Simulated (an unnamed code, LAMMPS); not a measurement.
**Amorphous 59Ga2O3-41P2O5 (mol %) (64 atoms): cost and accuracy of settings**

Aim: see how far forces, energy, pressure and gap of amorphous 59Ga2O3-41P2O5 (mol %) (64 atoms) move when the settings change, and what each change costs. A setting counts as converged where the r.m.s. difference of forces stays under 1 % of the r.m.s. force.

Main program and level: unnamed code; Kohn-Sham DFT, PBE, PAW (set soft_2), plane waves.

**1. Set-up**

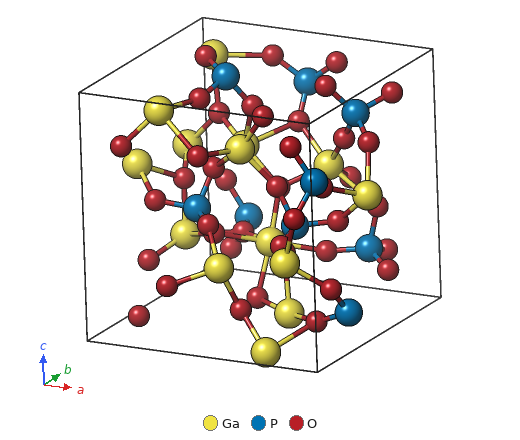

The cell as given, slightly off an axis (gallium yellow, phosphorus blue, oxygen red). Bonds to atoms that aren't drawn are left out. Some periodic images of atoms are drawn too.

The cell holds 64 atoms: 13 Ga, 9 P and 42 O. Cell: a = 9.175 Å, b = 9.175 Å, c = 9.175 Å, α = 90.0°, β = 90.0°, γ = 90.0°. 64 atoms (13 Fe, 9 P, 42 O) placed at random at 3.33 g/cm³, melted at 5000 K for 10 ps at fixed volume with the Morse and Coulomb pair potential with partial charges (Pedone, Malavasi, Menziani, Cormack and Segre, J. Phys. Chem. B 110, 11780 (2006)). Quenched from 5000 K to 300 K at 100 K/ps and fixed volume, held 10 ps at zero pressure, then minimised at fixed cell. Then Fe was replaced by Ga and the cell scaled by 1.005 (the potential has no terms for the new elements, so the cell is a start for a DFT relaxation).

What the set-up can't give: The quench rate of 100 K/ps is many orders above laboratory rates, so the cell is likely richer in defects and strain than a real sample. The starting topology of bonds comes from the classical model, and needn't be the one that DFT or experiment would give. Only the Γ point is sampled, in a cell whose shortest periodic width is 9 Å.

**2. Making the structure**

A classical potential supplies the starting structure, since it reaches far longer times than DFT.

This step: classical MD, Morse and Coulomb pair potential with partial charges (Pedone, Malavasi, Menziani, Cormack and Segre, J. Phys. Chem. B 110, 11780 (2006)) (LAMMPS 22 Jul 2025 - Update 4).

in.lmp reads:

```
# melt-quench of Fe13P9O42
units metal
atom_style charge
boundary p p p
region box block 0 9.4236 0 9.4236 0 9.4236
create_box 3 box
mass 1 55.8450   # Fe
mass 2 30.9738   # P
mass 3 15.9990   # O
create_atoms 1 random 13 757480 NULL overlap 1.5 maxtry 2000
create_atoms 2 random 9 757487 NULL overlap 1.5 maxtry 2000
create_atoms 3 random 42 757494 NULL overlap 1.5 maxtry 2000
pair_style hybrid/overlay pedone 5.5 coul/long 8.0
pair_coeff * * coul/long
pair_coeff 1 3 pedone 0.418981 1.620376 2.382183 2   # Fe-O
pair_coeff 2 3 pedone 0.831326 2.585833 1.800790 1   # P-O
pair_coeff 3 3 pedone 0.042395 1.379316 3.618701 22   # O-O
set type 1 charge 1.8
set type 2 charge 3
set type 3 charge -1.2
kspace_style pppm 1.0e-4
neigh_modify delay 0 every 1 check yes
thermo_style custom step time temp pe press density
thermo_modify norm yes
timestep 0.002
thermo 100
min_style cg
minimize 1e-4 1e-4 200 2000
reset_timestep 0
velocity all create 5000 757481 mom yes dist gaussian
fix lim all nve/limit 0.05
fix lan all langevin 5000 5000 0.2 757482 zero yes
thermo 500
run 1000 post no
# [... 10 lines left out ...]
thermo 1666
fix md all npt temp 300 300 0.2 iso 0 0 2
run 5000 post no
unfix md
thermo 100
min_style cg
minimize 0 1e-3 2000 20000
write_dump all custom glass.dump id type xs ys zs modify sort id
```

On the command line:

```sh
$ lmp -in in.lmp -log none -nocite
```

Numbers of over 12 decimals in the logs are rounded to 6 here.

The program printed:

```text
LAMMPS (22 Jul 2025 - Update 4)
Created orthogonal box = (0 0 0) to (9.4236 9.4236 9.4236)
Created 13 atoms
Created 9 atoms
Created 42 atoms
PPPM initialization ...
  G vector (1/distance) = 0.37898351
  grid = 10 10 10
  estimated relative force accuracy = 8.0616835e-05
   Step          Time           Temp          PotEng         Press         Density
         0   0              0             -3.0199431      787579.04      3.3270227
        85   0.17           0             -17.812737     -22437.746      3.3270227
Minimization stats:
  Stopping criterion = energy tolerance
  Energy initial, next-to-last, final =
     -3.01994306589616   -17.811339894729  -17.8127370604451
  Force two-norm initial, final = 286.51928 2.534387
  Iterations, force evaluations = 85 125
   Step          Time           Temp          PotEng         Press         Density
         0   0              5000          -17.812737      29531.182      3.3270227
       500   1              1844.9218     -17.521686     -20416.704      3.3270227
      1000   2              2238.3849     -17.619306     -43315.537      3.3270227
   Step          Time           Temp          PotEng         Press         Density
[... 2 lines left out ...]
      2499   4.998          5530.4229     -17.106123      22521.284      3.3270227
      3332   6.664          4683.6772     -17.128823     -47785.271      3.3270227
      4165   8.33           4369.761      -17.015365      36053.06       3.3270227
      4998   9.996          4883.0493     -17.184036      70337.457      3.3270227
      5831   11.662         5980.7538     -17.192937      8813.8288      3.3270227
[... 1 line left out ...]
   Step          Time           Temp          PotEng         Press         Density
[... 12 lines left out ...]
   Step          Time           Temp          PotEng         Press         Density
[... 3 lines left out ...]
     33320   66.64          280.25917     -18.051527     -1318.3334      3.6680693
     34500   69             325.44705     -18.047282     -5309.7606      3.659308
   Step          Time           Temp          PotEng         Press         Density
     34500   69             325.44705     -18.047282     -5309.9153      3.659308
     34520   69.04          325.44705     -18.086867     -4722.7678      3.659308
Minimization stats:
  Stopping criterion = linesearch alpha is zero
  Energy initial, next-to-last, final =
     -18.0472823928735  -18.0868671132703  -18.0868671132703
  Force two-norm initial, final = 12.272206 0.42742979
  Iterations, force evaluations = 20 75
```

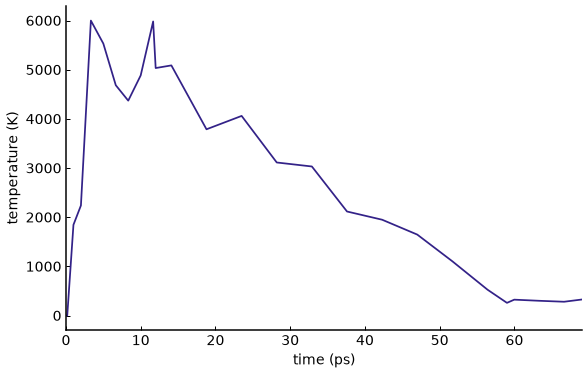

Temperature against time.

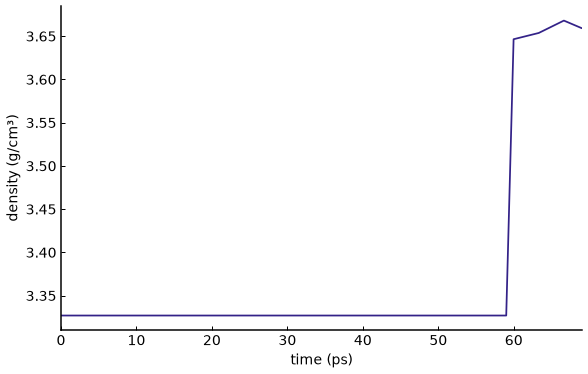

Density, plotted against time.

**3. Plane-wave single point**

This run is the reference for what follows, at a cutoff of 420 eV.

input.yaml reads:

```yaml
crystal:
  lattice:
    - [9.17491, 0.0, 0.0]
    - [0.0, 9.17491, 0.0]
    - [0.0, 0.0, 9.17491]
  atoms:
    - { symbol: Ga, position: [0.51867, 0.12112, 0.32196] }
    - { symbol: Ga, position: [0.71448, 0.11574, 0.00988] }
    - { symbol: Ga, position: [0.33535, 0.68735, 0.62235] }
    - { symbol: Ga, position: [0.46921, 0.626, 0.26928] }
    - { symbol: Ga, position: [0.65457, 0.42118, 0.06666] }
    - { symbol: Ga, position: [0.83793, 0.0648, 0.39861] }
    - { symbol: Ga, position: [0.01907, 0.81326, 0.54797] }
    - { symbol: Ga, position: [0.63351, 0.81068, 0.54446] }
    - { symbol: Ga, position: [0.4978, 0.35684, 0.72669] }
    - { symbol: Ga, position: [0.99611, 0.45085, 0.57647] }
    - { symbol: Ga, position: [0.13185, 0.83563, 0.91768] }
    - { symbol: Ga, position: [0.24374, 0.18508, 0.90224] }
    - { symbol: Ga, position: [0.11166, 0.60403, 0.26199] }
    - { symbol: P, position: [0.80324, 0.79988, 0.23396] }
    - { symbol: P, position: [0.9435, 0.12732, 0.72024] }
    - { symbol: P, position: [0.22162, 0.91087, 0.25348] }
    - { symbol: P, position: [0.9952, 0.27358, 0.15779] }
    - { symbol: P, position: [0.84075, 0.66067, 0.82467] }
    - { symbol: P, position: [0.70079, 0.40502, 0.43064] }
    - { symbol: P, position: [0.29447, 0.37026, 0.46056] }
    - { symbol: P, position: [0.34309, 0.54482, 0.94424] }
    - { symbol: P, position: [0.45559, 0.98857, 0.80361] }
    - { symbol: O, position: [0.61832, 0.42155, 0.57241] }
    - { symbol: O, position: [0.32045, 0.96379, 0.8992] }
    - { symbol: O, position: [0.31194, 0.38738, 0.89824] }
    - { symbol: O, position: [0.48178, 0.68782, 0.47167] }
    - { symbol: O, position: [0.93371, 0.70815, 0.19064] }
    - { symbol: O, position: [0.62814, 0.98863, 0.4403] }
    - { symbol: O, position: [0.32762, 0.45358, 0.60219] }
    - { symbol: O, position: [0.6214, 0.46108, 0.2955] }
    - { symbol: O, position: [0.5884, 0.98244, 0.89998] }
    - { symbol: O, position: [0.79415, 0.95821, 0.17943] }
    - { symbol: O, position: [0.95079, 0.55642, 0.752] }
    - { symbol: O, position: [0.61861, 0.32719, 0.88398] }
    - { symbol: O, position: [0.28232, 0.75289, 0.24902] }
    - { symbol: O, position: [0.85974, 0.10049, 0.85881] }
    - { symbol: O, position: [0.72535, 0.24403, 0.4001] }
    - { symbol: O, position: [0.12712, 0.91073, 0.39039] }
    - { symbol: O, position: [0.30885, 0.47323, 0.33116] }
    - { symbol: O, position: [0.14005, 0.32234, 0.48738] }
    - { symbol: O, position: [0.84126, 0.29404, 0.09558] }
    - { symbol: O, position: [0.047, 0.4232, 0.20465] }
    - { symbol: O, position: [0.20939, 0.63412, 0.98237] }
    - { symbol: O, position: [0.10704, 0.22179, 0.04745] }
    - { symbol: O, position: [0.93201, 0.78906, 0.87982] }
    - { symbol: O, position: [0.91529, 0.0089, 0.60357] }
    - { symbol: O, position: [0.75334, 0.58831, 0.94442] }
    - { symbol: O, position: [0.41537, 0.61689, 0.81324] }
    - { symbol: O, position: [0.46792, 0.88424, 0.67721] }
    - { symbol: O, position: [0.1333, 0.92208, 0.11415] }
    - { symbol: O, position: [0.84198, 0.48914, 0.44213] }
    - { symbol: O, position: [0.75344, 0.72146, 0.69362] }
    - { symbol: O, position: [0.89918, 0.27032, 0.65059] }
    - { symbol: O, position: [0.42779, 0.14674, 0.75339] }
    - { symbol: O, position: [0.45219, 0.5397, 0.06855] }
    - { symbol: O, position: [0.34907, 0.01304, 0.26177] }
    - { symbol: O, position: [0.10496, 0.12873, 0.7585] }
    - { symbol: O, position: [0.83714, 0.81658, 0.4016] }
    - { symbol: O, position: [0.98096, 0.16436, 0.28175] }
    - { symbol: O, position: [0.16916, 0.797, 0.69917] }
    - { symbol: O, position: [0.56659, 0.19722, 0.13829] }
    - { symbol: O, position: [0.10203, 0.6252, 0.47989] }
    - { symbol: O, position: [0.40625, 0.25072, 0.44334] }
    - { symbol: O, position: [0.65082, 0.73864, 0.22171] }
kpoints:
  mp_grid: { grid: [1, 1, 1] }
hamiltonian:
  xc: pbe
scf:
  occupations: { method: fixed }
output:
  forces: true
  stress: true
  populations: true
  dos:
    method: { smearing: { sigma: 0.1 } }
    de: 0.1
    projected: { site_lists: { Ga: [Ga], O: [O], P: [P] } }
  eigenvalues: true
  write_density: true
  write_potential: true
  volumetric_format: npy
  elf: true
```

On the command line:

```sh
$ dft run input.yaml --threads 4 --pin off --max-ram 8192MiB --backend cpu --events-out ev --progress --plain --runs-dir out
```

The program printed:

```text
Engine: dft, x86_64-unknown-linux-gnu
Pseudopotentials: kind: paw
Pseudopotential: Ga, paw, valence charge 13, recommended cutoff 420 eV (normal), Ga.paw
Pseudopotential: P, paw, valence charge 5, recommended cutoff 420 eV (normal), P.paw
Pseudopotential: O, paw, valence charge 6, recommended cutoff 420 eV (normal), O.paw
[... 5 lines on functional and potentials left out ...]
Crystal: 64 atoms, lattice volume = 772.335 Å³
Basis set: ecut = 420 eV, 15203 PW (Γ), exchange–correlation on 128×128×128 points (8 copies of the dense FFT grid, shifted against one another)
Bands: 297, of which v1, the nominal top of the filled ones, is band 233 counted from 1 (232 counted from 0)
Symmetry: 1 space group operations
Space group: P1 (ITA 1), of the structure as read, at distance tolerance 9.2e-5 Å
k-points: 1
[... 7 lines on functional and potentials left out ...]
Initial density: superposition of atomic densities (neutral atoms: chi_scale 0, normalization atom), corrected by the library's trained network
Initial wavefunctions: pseudopotential atomic-orbital guess
Functional: x = pbe(κ = 0.804, μ = 0.219515), c = pbe(β = 0.066725)
SCF iter   1: F=—  HF=-79826.576232 eV  |F-HF|=—  |Δ(HF+E_count)|=         —  Δρ=3.14e-3  dr2=7.10e-2  ethr=1.77e-3  ⟨swp⟩=5.0  Hψ=1161  notcnv=0  defer=61
preconditioner: auto → Resta (q_TF=auto, 2.508 Å⁻¹)  ε∞=3.8  [insulator: Δε(μ)=1.876 eV  Ē_g=17.227 eV  n_scr=202 (ndim 8)  ℏωp=28.8 eV  f_vac=0.124  ε∞_Penn≈3.8]
SCF iter   2: F=—  HF=-79826.571384 eV  |F-HF|=—  |Δ(HF+E_count)|=   4.85e-3  Δρ=1.68e-3  dr2=1.69e-2  ethr=1.52e-5  ⟨swp⟩=3.0  Hψ=457  notcnv=0  defer=62
SCF iter   3: F=—  HF=-79826.573018 eV  |F-HF|=—  |Δ(HF+E_count)|=   1.63e-3  Δρ=7.48e-4  dr2=5.08e-3  ethr=3.62e-6  ⟨swp⟩=3.0  Hψ=438  notcnv=0  defer=62
SCF iter   4: F=—  HF=-79826.572644 eV  |F-HF|=—  |Δ(HF+E_count)|=   3.73e-4  Δρ=2.34e-4  dr2=4.34e-4  ethr=1.09e-6  ⟨swp⟩=2.0  Hψ=437  notcnv=0  defer=62
SCF iter   5: F=—  HF=-79826.572685 eV  |F-HF|=—  |Δ(HF+E_count)|=   4.05e-5  Δρ=1.37e-4  dr2=1.41e-4  ethr=9.32e-8  ⟨swp⟩=3.0  Hψ=441  notcnv=0  defer=62
SCF iter   6: F=—  HF=-79826.572717 eV  |F-HF|=—  |Δ(HF+E_count)|=   3.24e-5  Δρ=4.27e-5  dr2=1.48e-5  ethr=3.03e-8  ⟨swp⟩=2.0  Hψ=471  notcnv=0  defer=61
SCF iter   7: F=—  HF=-79826.574157 eV  |F-HF|=—  |Δ(HF+E_count)|=   1.44e-3  Δρ=2.14e-5  dr2=3.40e-6  ethr=3.18e-9  ⟨swp⟩=2.0  Hψ=497  notcnv=0  defer=61
SCF iter   8: F=—  HF=-79826.574158 eV  |F-HF|=—  |Δ(HF+E_count)|=   1.48e-6  Δρ=1.17e-5  dr2=1.05e-6  ethr=7.31e-10  ⟨swp⟩=2.0  Hψ=439  notcnv=0  defer=61
SCF iter   9: F=—  HF=-79826.574158 eV  |F-HF|=—  |Δ(HF+E_count)|=   2.41e-7  Δρ=3.48e-6  dr2=1.07e-7  ethr=2.26e-10  ⟨swp⟩=2.0  Hψ=439  notcnv=0  defer=61
SCF iter  10: F=-79826.574158 eV  HF=-79826.574158 eV  |F-HF|=5.85e-9  |Δ(HF+E_count)|=   5.95e-8  Δρ=1.89e-6  dr2=2.80e-8  ethr=2.15e-11  ⟨swp⟩=25.0  Hψ=2797  notcnv=0
SCF 1 converged in 10 iterations: F = -79826.574158 eV  dr2 = 2.80e-8
  greatest PAW one-centre occupation: 0.998 electrons in one spin orbital (limit 2), on the Ga atom at site 9 (counted from 0), in its partial waves of l = 2
SCF converged after 10 iterations
Free energy (F): -79826.574158 eV
Harris-Foulkes:  -79826.574158 eV  (|F-HF|=5.85e-9)
Internal energy: -79826.574158 eV  (E = F + TS)
E sigma→0 (E₀):  -79826.574158 eV
Fermi energy:    5.388673 eV
--- Per-component energies (eV) ---
  E_band       = -1882.183507
  E_kinetic    = 9630.391365
  E_local      = -47747.402730  (includes V_loc(G=0)·N_el)
  E_nonlocal   = 7938.038833
  E_hartree    = 20358.369563
  E_xc         = -4525.115443
  E_vxc        = -5228.264818  (∫ρ·V_xc dr)
  E_paw        = -37786.764965  (= ΣΔE_a)
  E_vpaw       = -7191.787920  (= ΣTr[D̂ρ^β])
  E_aug_tail   = 0.103705  (compensation charges beyond the density's cutoff)
  E_ewald      = -27694.194487
  E_smearing   = -0.000000  (= −TS)
  E_closure    = 0.000000  (closes the sum)
  Σ components = -79826.574158   (vs F -79826.574158, Δ=0.00e0)
--- Forces (eV/Å), atoms counted from 1 ---
  atom   1  Ga    -0.39840772     0.03836737     0.00863360
  atom   2  Ga    -0.73652744     0.04903368    -0.47795167
  atom   3  Ga    -0.56980131    -0.26507455     0.65067379
  atom   4  Ga     0.09405604     0.04308774     0.89897357
  atom   5  Ga     0.21270226    -0.65590745    -1.30058352
  atom   6  Ga    -0.73672731     0.24187337    -0.46263155
  atom   7  Ga     1.38757282    -0.40116369    -0.63665385
  atom   8  Ga     0.01954129     0.28740206     0.09638788
  atom   9  Ga     0.51685542     0.11238685     0.05642699
  atom  10  Ga    -0.61069989    -0.03474590     0.09277535
  atom  11  Ga     0.24319691    -1.42769299    -0.21969349
  atom  12  Ga    -0.86452333     0.01450139    -0.45160283
  atom  13  Ga    -0.41946396     0.09975137     1.03047571
  atom  14  P      0.23693123    -0.68023469    -0.06348563
[...]
atom  63  O      0.58002847    -1.31376470    -0.01642775
  atom  64  O     -1.36156194    -0.94421800    -0.44091405
  max |Σ_I F_I| component: 3.84e-5 eV/Å
--- Stress (GPa, compression-positive) ---
       -0.854634       0.957208       1.263859
        0.957207       1.015454       2.251391
        1.263865       2.251393      -2.089983
  P = ⅓ Tr σ = -0.6431 GPa (-6.431 kbar)
--- Band table (eV) ---
  k-point 0: bands = ["-16.4698", "-16.3175", "-16.0635", "-15.8967", [... 281 levels ...], "15.2801", "15.3256", "15.4125", "15.4942", "15.5700", "15.6172", "15.6711", "15.7138", "15.7335", "15.8004", "15.9233", "16.0200"]
--- Löwdin populations: 64 sites ---
  site symbol       q [e]
     0     Ga     11.9212
     1     Ga     11.9249
     2     Ga     11.9410
[...]
63      O      6.7396
  spilling = 0.009233 (of n_electrons = 466.000000)
```

Elapsed: 20 s, on 4 threads of Intel Xeon Platinum 8259CL at 2.50GHz (Skylake/Cascade Lake), shared host; peak memory 1.1 GiB; 43 s of CPU time.

The column dr2 measures how far the density is from self-consistency, as an energy; F and HF (Harris–Foulkes) agree once it is small.

The run gave:

* free energy: -79826.5742 eV
* free energy per atom: -1247.2902 eV/atom
* SCF cycles: 10
* pressure: -0.6431 GPa
* r.m.s. force component: 1.051 eV/Å
* longest force: 3.553 eV/Å
* Fermi energy: 5.389 eV
* gap (highest filled to lowest empty level): 1.763 eV
* spilling of the projection: 0.009233

The r.m.s. force component of 1.1 eV/Å and the pressure of -0.64 GPa set the scale for the differences below.

**4. Functional PBEsol**

PBEsol restores the gradient expansion of exchange for slowly varying densities and usually gives shorter bonds in solids than PBE.

This step: Kohn-Sham DFT, PBEsol, PAW (set soft_2), plane waves (unnamed code).

input.yaml, the sections that differ from step 3:

```yaml
hamiltonian:
  xc: pbesol
output:
  forces: true
  stress: true
  populations: true
  dos:
    method: { smearing: { sigma: 0.15 } }
    de: 0.1
    projected: { site_lists: { Ga: [Ga], O: [O], P: [P] } }
  eigenvalues: true
# crystal, kpoints, scf: as in step 3
```

The program printed:

```text
[...]
Crystal: 64 atoms, lattice volume = 772.335 Å³
Basis set: ecut = 420 eV, 15203 PW (Γ), exchange–correlation on 128×128×128 points (8 copies of the dense FFT grid, shifted against one another)
Bands: 297, of which v1, the nominal top of the filled ones, is band 233 counted from 1 (232 counted from 0)
Symmetry: 1 space group operations
[...]
k-points: 1
[...]
SCF iter   1: F=—  HF=-78893.450341 eV  |F-HF|=—  |Δ(HF+E_count)|=         —  Δρ=1.35e-2  dr2=1.06e0  ethr=1.77e-3  ⟨swp⟩=5.0  Hψ=1161  notcnv=0  defer=61
[...]
SCF iter   9: F=—  HF=-78893.156293 eV  |F-HF|=—  |Δ(HF+E_count)|=   1.35e-6  Δρ=5.61e-6  dr2=2.61e-7  ethr=4.54e-10  ⟨swp⟩=2.0  Hψ=439  notcnv=0  defer=62
SCF iter  10: F=-78893.156293 eV  HF=-78893.156293 eV  |F-HF|=3.52e-8  |Δ(HF+E_count)|=   2.97e-7  Δρ=2.41e-6  dr2=5.03e-8  ethr=2.15e-11  ⟨swp⟩=19.0  Hψ=1751  notcnv=0
SCF 1 converged in 10 iterations: F = -78893.156293 eV  dr2 = 5.03e-8
[...]
SCF converged after 10 iterations
Free energy (F): -78893.156293 eV
[...]
Internal energy: -78893.156293 eV  (E = F + TS)
E sigma→0 (E₀):  -78893.156293 eV
Fermi energy:    5.265902 eV
[...]
Σ components = -78893.156293   (vs F -78893.156293, Δ=0.00e0)
--- Forces (eV/Å), atoms counted from 1 ---
  atom   1  Ga    -0.38434352     0.06523688     0.00733228
  atom   2  Ga    -0.76513802     0.10933398    -0.49780418
  atom   3  Ga    -0.50493168    -0.28991965     0.69645559
  atom   4  Ga     0.11266718    -0.01845173     0.94077051
[...]
atom  64  O     -1.30252563    -0.97707115    -0.33753601
  max |Σ_I F_I| component: 5.60e-5 eV/Å
--- Stress (GPa, compression-positive) ---
       -5.453661       0.920022       1.336534
        0.920021      -3.476918       2.164718
        1.336538       2.164719      -6.607110
  P = ⅓ Tr σ = -5.1792 GPa (-51.792 kbar)
--- Band table (eV) ---
[...]
--- Löwdin populations: 64 sites ---
  site symbol       q [e]
     0     Ga     11.9529
     1     Ga     11.9585
     2     Ga     11.9727
[...]
63      O      6.7238
  spilling = 0.009381 (of n_electrons = 466.000000)
```

Elapsed: 12 s, on 4 threads; peak memory 1.2 GiB.

Forces differ from the reference by 59 meV/Å r.m.s., 5.6 % of their size; the pressure by -4.5 GPa and the gap by -0.044 eV.

(Part 1 of 3 ends here.)

[Logs are printed without paths, hosts, clocks, repeated set-up lines and the standing remarks that a program may print on its own settings, such as how far it seeks lower states.]

[Hosts, paths, dates, database ids (printed as entryN), source tags and the programs' standing remarks are cut or masked in the printed files.]
